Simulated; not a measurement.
# How AlP (F-43m) expands on warming, part 2 of 3

How much does AlP expand with temperature?

Experimental results on record:
- heat capacity C_P per formula unit 42 J/mol/K and bulk modulus 86 GPa near room temperature (given in “High-Throughput Prediction of Finite-Temperature Properties using the Quasi-Harmonic Approximation”, 2016, arXiv:1603.06924)

DFT RPBE, scalar-relativistic, plane waves, PAW.

So far. Step 2 (A first coarse run): The start is under 4.5 GPa at this level and looks like an insulator or semiconductor on this mesh. The relaxed cell has a = 5.543 Å (conventional setting).

The database entry behind the starting cell differs from later determinations by our own check (0.1 to 0.3 % short, probably kX units), so it need not match the best structure at ambient conditions.

### 4. Relaxing to small residual forces and stress

The relaxation is repeated with tighter thresholds on force and stress, since phonons are sensitive to what is left; a change of mesh or smearing in the input moves the cell too.

input.yaml reads:

```yaml
crystal:
  lattice:
    - [0.0, 2.771545285, 2.771545285]
    - [2.771545285, 0.0, 2.771545285]
    - [2.771545285, 2.771545285, 0.0]
  atoms:
    - { symbol: Al, position: [0.0, 0.0, 0.0] }
    - { symbol: P, position: [0.25, 0.25, 0.25] }
kpoints:
  mp_grid: { grid: [8, 8, 8] }
hamiltonian:
  xc: rpbe
scf:
  occupations: { method: fixed }
output:
  forces: true
  stress: true
  eigenvalues: true
  write_density: true
  write_potential: true
  elf: true
  volumetric_format: npy
relax:
  adjacent_minimum: "off"
  f_tol: 0.001
  max_steps: 60
  cell: { stress_tol: 0.01 }
```

Launch:

```console
$ dft run input.yaml --threads 2 --pin off --max-ram 5120MiB --backend cpu --events-out ev --progress --plain --runs-dir out
```

Numbers of over 12 decimals in the logs are rounded to 6 here.

What it wrote:

```text
[...]
Crystal: 2 atoms, lattice volume = 42.579 Å³
Basis set: ecut = 420 eV, 869 PW (Γ), exchange–correlation on 54×54×54 points (8 copies of the dense FFT grid, shifted against one another)
Bands: 8, of which v1, the nominal top of the filled ones, is band 4 counted from 1 (3 counted from 0)
Symmetry: 24 space group operations
[...]
k-points: 29 of 512 (time reversal used)
[...]
SCF iter   1: F=—  HF=-1300.651767 eV  |F-HF|=—  |Δ(HF+E_count)|=         —  Δρ=1.73e-3  dr2=1.13e-3  ethr=1.77e-3  ⟨swp⟩=5.4  Hψ=1699  notcnv=0  defer=51
[...]
SCF iter   6: F=-1300.651417 eV  HF=-1300.651417 eV  |F-HF|=3.67e-10  |Δ(HF+E_count)|=   8.28e-9  Δρ=1.14e-6  dr2=5.25e-10  ethr=3.05e-10  ⟨swp⟩=11.8  Hψ=2374  notcnv=0
SCF 1 converged in 6 iterations: F = -1300.651417 eV  dr2 = 5.25e-10
[...]
relax step   1: F+E_penalty+E_count = -1300.65141700 eV  Δ(F+E_penalty+E_count) = +0.000e0 eV  max|allowed force component| = 1.850e-16 eV/Å  Δτ_max = 0.0000 Å  P = +0.023 GPa  Ω = 42.579 Å³  (6 SCF iters, dr2 threshold 1.00e-7 eV, accepted)
Crystal: 2 atoms, lattice volume = 42.589 Å³
[...]
SCF iter   4: F=-1300.651416 eV  HF=-1300.651416 eV  |F-HF|=3.87e-12  |Δ(HF+E_count)|=  3.99e-10  Δρ=3.05e-7  dr2=4.25e-11  ethr=1.68e-11  ⟨swp⟩=8.6  Hψ=1688  notcnv=0
SCF 2 converged in 4 iterations: F = -1300.651416 eV  dr2 = 4.25e-11
relax step   2: F+E_penalty+E_count = -1300.65141616 eV  Δ(F+E_penalty+E_count) = +8.352e-7 eV  max|allowed force component| = 6.939e-17 eV/Å  Δτ_max = 0.0000 Å  P = +0.005 GPa  Ω = 42.589 Å³  energy of the carried Pulay correction = -1.690e-6 eV  (4 SCF iters, dr2 threshold 1.35e-9 eV, accepted)
[...]
SCF iter   1: F=—  HF=-1300.651443 eV  |F-HF|=—  |Δ(HF+E_count)|=         —  Δρ=2.71e-6  dr2=2.65e-9  ethr=1.31e-7  ⟨swp⟩=3.1  Hψ=2430  notcnv=0  defer=57
eigensolver tolerance schedule: the retry pair's looser diagonalisation over-reported the residual by 3963.57 of it (diagonalisation noise at 0.20 of the residual, at the tolerance the schedule requests for it); recorded, not acted on — ethr = c·dr2/N_el stays at c = 1.0e-1
SCF iter   2: F=—  HF=-1300.651423 eV  |F-HF|=—  |Δ(HF+E_count)|=   2.00e-5  Δρ=1.66e-6  dr2=1.26e-9  ethr=3.31e-11  ⟨swp⟩=3.9  Hψ=514  notcnv=0  defer=54
[...]
SCF iter   6: F=-1300.651423 eV  HF=-1300.651423 eV  |F-HF|=4.55e-13  |Δ(HF+E_count)|=  4.55e-13  Δρ=1.65e-8  dr2=7.65e-14  ethr=1.00e-12  ⟨swp⟩=9.9  Hψ=1720  notcnv=0
SCF 3 converged in 6 iterations: F = -1300.651423 eV  dr2 = 7.65e-14
relax step   3: F+E_penalty+E_count = -1300.65142282 eV  Δ(F+E_penalty+E_count) = -6.656e-6 eV  max|allowed force component| = 5.898e-17 eV/Å  Δτ_max = 0.0000 Å  P = +0.005 GPa  Ω = 42.589 Å³  stress off target by 5.37e-3 GPa  SCF on the basis re-selected at this cell (its energy is not comparable with the rows above)  (6 SCF iters)
[...]
SCF converged after 6 iterations
Free energy (F): -1300.651423 eV
[...]
Internal energy: -1300.651423 eV  (E = F + TS)
E sigma→0 (E₀):  -1300.651423 eV
Fermi energy:    4.696771 eV
[...]
--- Stress (GPa, compression-positive) ---
        0.005367       0.000000       0.000000
        0.000000       0.005367       0.000000
        0.000000       0.000000       0.005367
  P = ⅓ Tr σ = 0.0054 GPa (0.054 kbar)
--- Band table (eV; the first three rows and the last of 29) ---
[...]
--- Relaxed structure (2 steps of the walk, 2 accepted, 1 SCFs on fresh bases) ---
[...]
cell:  # Å, volume = 42.5887 Å³
    - [0, 2.771754, 2.771754]
    - [2.771754, 0, 2.771754]
    - [2.771754, 2.771754, 0]
  atoms:
    - { symbol: Al, position: [0, 0, 0] }
    - { symbol: P, position: [0.25, 0.25, 0.25] }
```

The job ended after 3 s (2 threads of Arm Neoverse V1, shared host; peak memory 0.29 GiB; 5.5 s of CPU time).

Little changed from the start: no atom moved by 0.005 Å and no cell edge by 0.1 %.

Numbers from this step:

```yaml
pressure: 0.005367 GPa
```

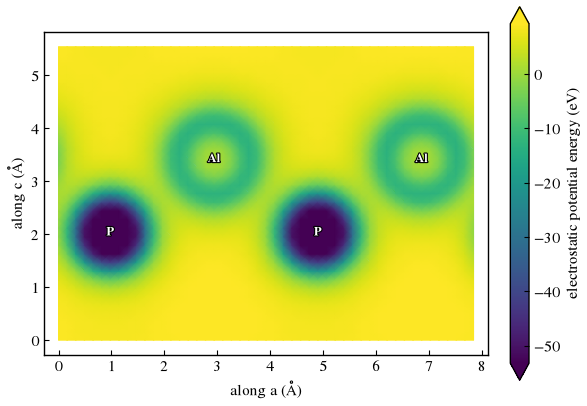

Electrostatic potential energy in the ac plane of a cell with a along [110], b along [-110] and c along [001] of the cube at fractional y = 0.000, with atoms of Al and P within 0.2 Å of it. With pseudopotentials it is smooth inside the atoms' cores, unlike the true potential. The map starts off the cell's origin, so that atoms lie inside it.

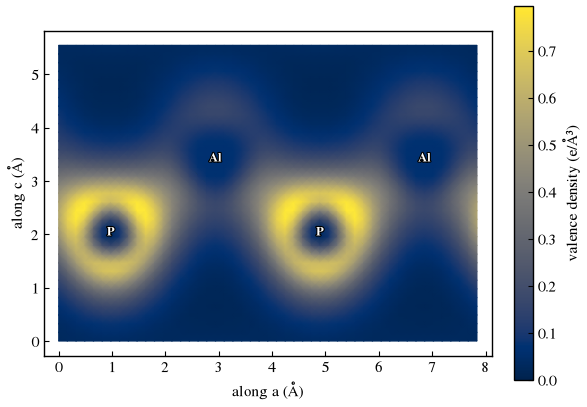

Valence density in the ac plane of a cell with a along [110], b along [-110] and c along [001] of the cube at fractional y = 0.000, with atoms of Al and P within 0.2 Å of it. It is the smooth field of the valence electrons, not physical close to the nuclei. The map starts off the cell's origin, so that atoms lie inside it.

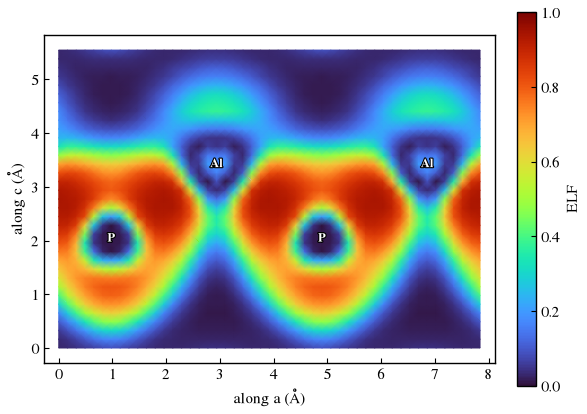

ELF in the ac plane of a cell with a along [110], b along [-110] and c along [001] of the cube at fractional y = 0.000, with atoms of Al and P within 0.2 Å of it. It is the smooth field of the valence electrons, not physical close to the nuclei. The map starts off the cell's origin, so that atoms lie inside it.

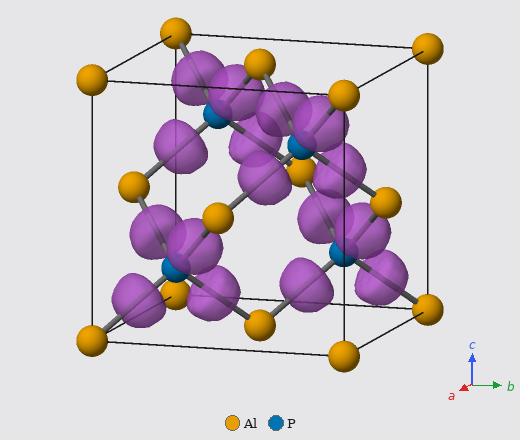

Surface of ELF = 0.85. Bonds to atoms that aren't drawn are left out.

The residual pressure is 0.0054 GPa, small enough for phonons.

### 5. Phonons on strained cells, q-mesh 2×2×2

The study relaxes the crystal at several strains, solves the phonons on some of them and minimises the free energy at each temperature (static energy, vibrations, the electrons in a metal, and PV under a set pressure); the q-mesh sets how far the force constants reach.

input.yaml, the sections that differ from step 4:

```yaml
crystal:
  lattice:
    - [0.0, 2.7717537049, 2.7717537049]
    - [2.7717537049, 0.0, 2.7717537049]
    - [2.7717537049, 2.7717537049, 0.0]
  atoms:
    - { symbol: Al, position: [0.0, 0.0, 0.0] }
    - { symbol: P, position: [0.25, 0.25, 0.25] }
output:
  eigenvalues: true
phonons:
  method: dfpt
  qmesh: [2, 2, 2]
  temperatures: { t_max: 800.0, t_step: 50 }
  thermal_expansion: {}
# kpoints, hamiltonian, scf: as in step 4
# relax: removed
```

What it wrote:

```text
Warning: phonons: the dynamical matrix that this run interpolates holds no multipole term above the dipole-dipole one, and a site of this crystal is no centre of inversion, so its interpolated transverse optical and acoustic branches and sound speeds can stay off near Gamma, and the density of states and the thermodynamics with them. What a run solves at a wave vector of phonons.qpoints, Gamma apart, where the deck admits one, is free of this, and under fd what a larger phonons.supercell samples
[...]
Crystal: 2 atoms, lattice volume = 42.589 Å³
Basis set: ecut = 487.2 eV, 1037 PW (Γ), exchange–correlation on 60×60×60 points (8 copies of the dense FFT grid, shifted against one another)
Bands: 8, of which v1, the nominal top of the filled ones, is band 4 counted from 1 (3 counted from 0)
Symmetry: 24 space group operations
[...]
k-points: 29 of 512 (time reversal used)
[...]
SCF iter   1: F=—  HF=-1300.652297 eV  |F-HF|=—  |Δ(HF+E_count)|=         —  Δρ=1.72e-3  dr2=1.13e-3  ethr=1.77e-3  ⟨swp⟩=5.5  Hψ=1700  notcnv=0  defer=51
[...]
SCF iter   8: F=-1300.652001 eV  HF=-1300.652001 eV  |F-HF|=1.25e-11  |Δ(HF+E_count)|=  9.28e-11  Δρ=1.57e-7  dr2=1.69e-11  ethr=1.00e-12  ⟨swp⟩=8.4  Hψ=1985  notcnv=0
SCF 1 converged in 8 iterations: F = -1300.652001 eV  dr2 = 1.69e-11
[...]
relax step   1: F+E_penalty+E_count = -1300.65200051 eV  Δ(F+E_penalty+E_count) = +0.000e0 eV  max|allowed force component| = 1.758e-16 eV/Å  Δτ_max = 0.0000 Å  (8 SCF iters, accepted)
SCF converged after 8 iterations
Free energy (F): -1300.652001 eV
[...]
Internal energy: -1300.652001 eV  (E = F + TS)
E sigma→0 (E₀):  -1300.652001 eV
Fermi energy:    4.696763 eV
[...]
--- Stress (GPa, compression-positive) ---
        0.004371      -0.000000      -0.000000
        0.000000       0.004371       0.000000
        0.000000       0.000000       0.004371
  P = ⅓ Tr σ = 0.0044 GPa (0.044 kbar)
--- Band table (eV; the first three rows and the last of 29) ---
[...]
── thermal expansion: 3 new cells, 3 in all ──
thermal expansion: relaxation of cell 2
thermal expansion: relaxation of cell 3
── thermal expansion: 2 new cells, 5 in all ──
thermal expansion: relaxation of cell 4
thermal expansion: lower-state search of cell 4
thermal expansion: phonons of cell 4
thermal expansion: relaxation of cell 5
thermal expansion: phonons of cell 5
── thermal expansion: 5 new cells, 10 in all ──
thermal expansion: relaxation of cell 6
thermal expansion: relaxation of cell 7
thermal expansion: relaxation of cell 8
thermal expansion: relaxation of cell 9
thermal expansion: relaxation of cell 10
thermal expansion: phonons of cell 6
thermal expansion: phonons of cell 7
WARN: thermal expansion: narrow_supercell: the supercell is narrow for a crystal that has a band gap and may be polar, so the expansion can be far off: type phonons.supercell or phonons.qmesh [3, 3, 3] or more in a new run
--- Relaxed structure (1 steps of the walk, 1 accepted, 0 SCFs on fresh bases) ---
  F+E_penalty+E_count = -1300.65200051 eV   max|allowed force component| = 1.758e-16 eV/Å
  atoms:
    - { symbol: Al, position: [0.0, 0.0, 0.0] }
    - { symbol: P, position: [0.25, 0.25, 0.25] }
--- Thermal expansion: 10 cells in 3 rounds, 0 GPa ---
  no lower state was reached at cell 4
  without vibrations: a 3.91992, b 3.91992, c 3.91992 Å, V 42.5910 Å³, B 78.96 GPa
  at 0 K: a 3.92655, b 3.92655, c 3.92655 Å, V 42.8073 Å³, B 77.63 GPa
  zero-point expansion: a +0.169, b +0.169, c +0.169, V +0.508 %
      T/K        a/Å        b/Å        c/Å       V/Å³ | expansion of a, b, c, V (1e-6/K)   | that of V in the mean from 25 °C | C_P, C_V (J/mol K of the cell) | B_T, B_S (GPa)
     0.00    3.92655    3.92655    3.92655    42.8073 |    0.00    0.00    0.00    0.00 |    2.98 |     0.000     0.000 |    77.63    77.63
   100.00    3.92634    3.92634    3.92634    42.8006 |   -0.55   -0.55   -0.55   -1.64 |    5.27 |    17.319    17.318 |    77.46    77.46
   200.00    3.92664    3.92664    3.92664    42.8105 |    1.99    1.99    1.99    5.96 |    8.31 |    34.295    34.281 |    76.82    76.85
   298.15    3.92771    3.92771    3.92771    42.8454 |    3.38    3.38    3.38   10.15 |       - |    41.635    41.575 |    76.00    76.11
   350.00    3.92845    3.92845    3.92845    42.8694 |    3.81    3.81    3.81   11.42 |   10.82 |    43.696    43.607 |    75.55    75.71
   450.00    3.93006    3.93006    3.93006    42.9221 |    4.34    4.34    4.34   13.01 |   11.79 |    46.071    45.924 |    74.66    74.90
   550.00    3.93183    3.93183    3.93183    42.9803 |    4.67    4.67    4.67   14.01 |   12.50 |    47.385    47.179 |    73.76    74.09
   650.00    3.93372    3.93372    3.93372    43.0422 |    4.91    4.91    4.91   14.73 |   13.05 |    48.194    47.928 |    72.86    73.27
   750.00    3.93569    3.93569    3.93569    43.1069 |    5.10    5.10    5.10   15.31 |   13.51 |    48.735    48.407 |    71.96    72.45
   800.00    3.93670    3.93670    3.93670    43.1402 |    5.19    5.19    5.19   15.56 |   13.71 |    48.944    48.584 |    71.51    72.04
  the static fit leaves 0.000 meV an atom of the energies and, of the stresses, 0.000 GPa of each cell's largest along a strain (root mean squares over the cells), whose Pulay part it has at -0.004 GPa
  vibrations' free energy: its fit passes through its cells
  the electrons' free energy at temperature is not in it: every band gap is over 0.83 eV
  free energies summed between the sampled wave vectors
  estimated error of the fitted expansion in any direction: up to 0.015e-6/K, at 500 K, with few degrees of freedom (an estimate, not a bound: it was exceeded on models of known expansion)
  by sums over the sampled wave vectors an expansion of the volume parts by up to 3.24e-6/K
  by a static energy of one degree less an expansion of the volume parts by up to 0.00e-6/K
  band gaps on the cells' k-points are 1.696 to 1.814 eV
  narrow_supercell: the supercell is narrow for a crystal that has a band gap and may be polar, so the expansion can be far off: type phonons.supercell or phonons.qmesh [3, 3, 3] or more in a new run
```

Wall time 1.8 min (2 threads); peak memory 0.54 GiB; 3.5 min of CPU time.

This step gave:

```yaml
pressure: 0.004371 GPa
volume_expansion_coefficient_at_298_k: 10.15 1e-6/K
c_p_at_298_k: 20.82 J/mol-atom/K
entropy_at_298_k: 21.62 J/mol-atom/K
isothermal_bulk_modulus_at_298_k: 76.00 GPa
grueneisen_parameter_at_298_k: 0.4786
volume_at_298_k: 21.42 Å³/atom
principal_linear_expansion_coefficients_at_298_k: 3.382, 3.382, 3.382 1e-6/K
```

Strained cells of the study; zero-point energy where phonons were solved; the pressures are stresses at a fixed cutoff and can carry an offset from the finite basis. Expansion cells, by row:

```tsv
cell	|a| (Å)	|b| (Å)	|c| (Å)	V (Å³/atom)	E - E_lowest (meV/atom)	pressure, compression positive (GPa)	gap (eV)	zero-point energy (meV/atom)
1	3.92	3.92	3.92	21.29	0	0	1.755	-
2	3.951	3.951	3.951	21.81	2.933	-1.795	1.8	-
3	3.889	3.889	3.889	20.79	3.066	1.985	1.707	-
4	3.92	3.92	3.92	21.3	0	-0.021	1.755	54.68
5	3.94	3.94	3.94	21.62	1.195	-1.164	1.784	53.89
6	3.929	3.929	3.929	21.45	0.271	-0.563	1.769	54.31
7	3.948	3.948	3.948	21.75	2.313	-1.602	1.795	53.58
8	3.881	3.881	3.881	20.67	4.735	2.493	1.696	-
9	3.901	3.901	3.901	20.98	1.154	1.197	1.726	-
10	3.961	3.961	3.961	21.98	5.13	-2.34	1.814	-
```

Quasi-harmonic; a, b, c are the run's own cell vectors. Expansion, by row:

```tsv
T (K)	a (Å)	b (Å)	c (Å)	alpha (deg)	beta (deg)	gamma (deg)	cell volume (Å³/cell)	alpha_a (1e-6/K)	alpha_b (1e-6/K)	alpha_c (1e-6/K)	alpha_V (1e-6/K)	C_P (J/mol-atom/K)	C_V (J/mol-atom/K)	S (J/mol-atom/K)	B_T (GPa)	B_S (GPa)	Grueneisen	extrapolation	fit error (1e-6/K)
0	3.927	3.927	3.927	60	60	60	42.81	0	0	0	0	0	0	0	77.63	77.63	-	0	0
50	3.926	3.926	3.926	60	60	60	42.81	-0.72	-0.72	-0.72	-2.15	3.019	3.019	1.224	77.61	77.61	-0.713	0	0
100	3.926	3.926	3.926	60	60	60	42.8	-0.55	-0.55	-0.55	-1.64	8.659	8.659	5.048	77.46	77.46	-0.189	0	0
150	3.926	3.926	3.926	60	60	60	42.8	0.8	0.8	0.8	2.39	13.66	13.66	9.55	77.18	77.18	0.174	0	0
200	3.927	3.927	3.927	60	60	60	42.81	1.99	1.99	1.99	5.96	17.15	17.14	13.99	76.82	76.85	0.345	0	0.01
250	3.927	3.927	3.927	60	60	60	42.83	2.82	2.82	2.82	8.47	19.4	19.38	18.08	76.41	76.48	0.431	0	0.01
298.1	3.928	3.928	3.928	60	60	60	42.85	3.38	3.38	3.38	10.15	20.82	20.79	21.62	76	76.11	0.479	0	0.01
300	3.928	3.928	3.928	60	60	60	42.85	3.4	3.4	3.4	10.2	20.86	20.83	21.75	75.99	76.1	0.48	0	0.01
350	3.928	3.928	3.928	60	60	60	42.87	3.81	3.81	3.81	11.42	21.85	21.8	25.05	75.55	75.71	0.511	0	0.01
400	3.929	3.929	3.929	60	60	60	42.89	4.11	4.11	4.11	12.32	22.54	22.48	28.01	75.11	75.31	0.532	0	0.01
450	3.93	3.93	3.93	60	60	60	42.92	4.34	4.34	4.34	13.01	23.04	22.96	30.7	74.66	74.9	0.547	0	0.01
500	3.931	3.931	3.931	60	60	60	42.95	4.52	4.52	4.52	13.56	23.41	23.32	33.15	74.21	74.5	0.558	0	0.02
550	3.932	3.932	3.932	60	60	60	42.98	4.67	4.67	4.67	14.01	23.69	23.59	35.39	73.76	74.09	0.567	0	0.01
600	3.933	3.933	3.933	60	60	60	43.01	4.8	4.8	4.8	14.39	23.92	23.8	37.46	73.31	73.68	0.574	0	0.01
650	3.934	3.934	3.934	60	60	60	43.04	4.91	4.91	4.91	14.73	24.1	23.96	39.38	72.86	73.27	0.58	0	0.01
700	3.935	3.935	3.935	60	60	60	43.07	5.01	5.01	5.01	15.03	24.25	24.1	41.17	72.41	72.86	0.586	0	0.01
750	3.936	3.936	3.936	60	60	60	43.11	5.1	5.1	5.1	15.31	24.37	24.2	42.85	71.96	72.45	0.591	0	0.01
800	3.937	3.937	3.937	60	60	60	43.14	5.19	5.19	5.19	15.56	24.47	24.29	44.43	71.51	72.04	0.595	0	0.01
```

The expansion coefficient by temperature; values in 1e-6/K:

```tsv
temperature (K)	volume	principal 1
0	0	0
50	-2.15	-0.72
100	-1.64	-0.55
150	2.39	0.8
200	5.96	1.99
250	8.47	2.82
298	10.2	3.38
300	10.2	3.4
350	11.4	3.81
400	12.3	4.11
450	13.0	4.34
500	13.6	4.52
550	14.0	4.67
600	14.4	4.8
650	14.7	4.91
700	15.0	5.01
750	15.3	5.1
800	15.6	5.19
```

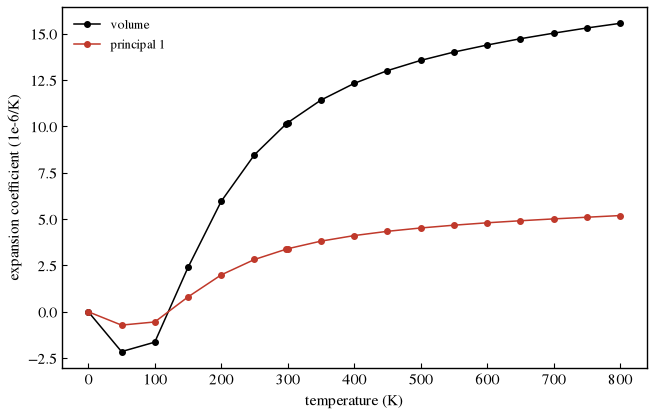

Expansion coefficient, plotted against temperature.

At 298 K the volume expansion is 10.1 × 10⁻⁶/K and B_T is 76.0 GPa. The log warns that this q-mesh is too narrow, so the figure can be far off. The program raised the cutoff to 487.2 eV by itself: with no cutoff typed, the study takes about 1.16 times the default for its relaxations and scales it with the volume for the phonons.

(Continued in part 3 of 3.)

[Logs are printed without paths, hosts, clocks, repeated set-up lines and the standing remarks that a program may print on its own settings, such as how far it seeks lower states.]

[Hosts, paths, dates, database ids (printed as entryN), source tags and the programs' standing remarks are cut or masked in the printed files.]

[A step with changed settings may run another functional than the one named; its input shows which.]
